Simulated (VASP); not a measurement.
# Neighbours in CrPbO₃, shell by shell

CrPbO₃, cubic, space group Pm3̄m (No. 221), with a = 3.861 Å. This is the relaxed structure, by PBEsol+U in VASP.

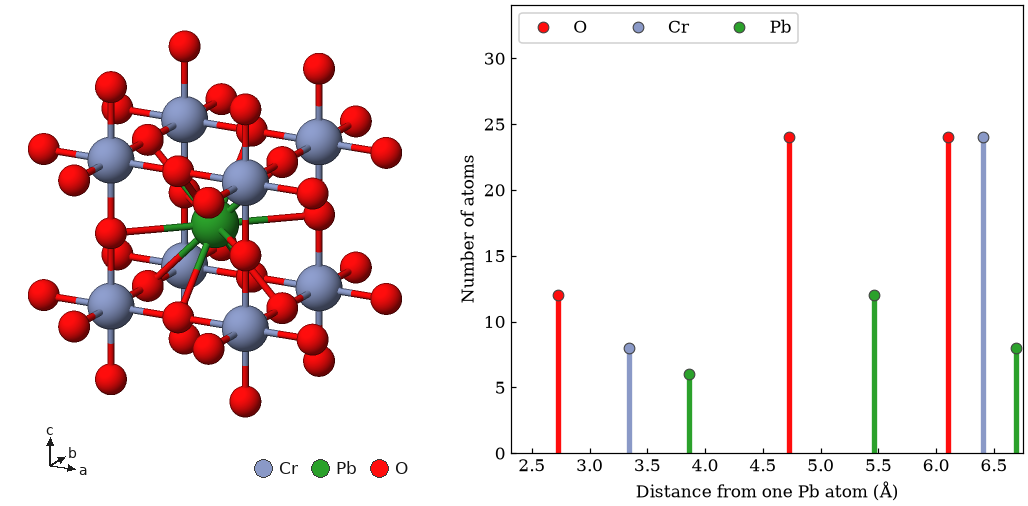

Counting outward from one Pb, the atoms come in shells: 12 O at 2.73 Å, 8 Cr at 3.34 Å, 6 Pb at 3.86 Å and 24 O at 4.73 Å. A pair distribution function has its peaks at these distances, each broadened by the atoms' motion. The nearest other Pb atoms lie 3.86 Å away, 1.41 times as far as the first shell.

| distance (Å) | element | atoms |
| --- | --- | --- |
| 2.730 | O | 12 |
| 3.343 | Cr | 8 |
| 3.861 | Pb | 6 |
| 4.728 | O | 24 |
| 5.460 | Pb | 12 |
| 6.104 | O | 24 |
| 6.402 | Cr | 24 |
| 6.687 | Pb | 8 |

The run (VASP, cell relaxation, PBEsol+U, spin-polarised, CrPbO3, 5 atoms, k-mesh 7×7×7, cutoff 520 eV) took 38 s on 8 MPI ranks of AMD EPYC 7R43 (Zen 3), shared host.
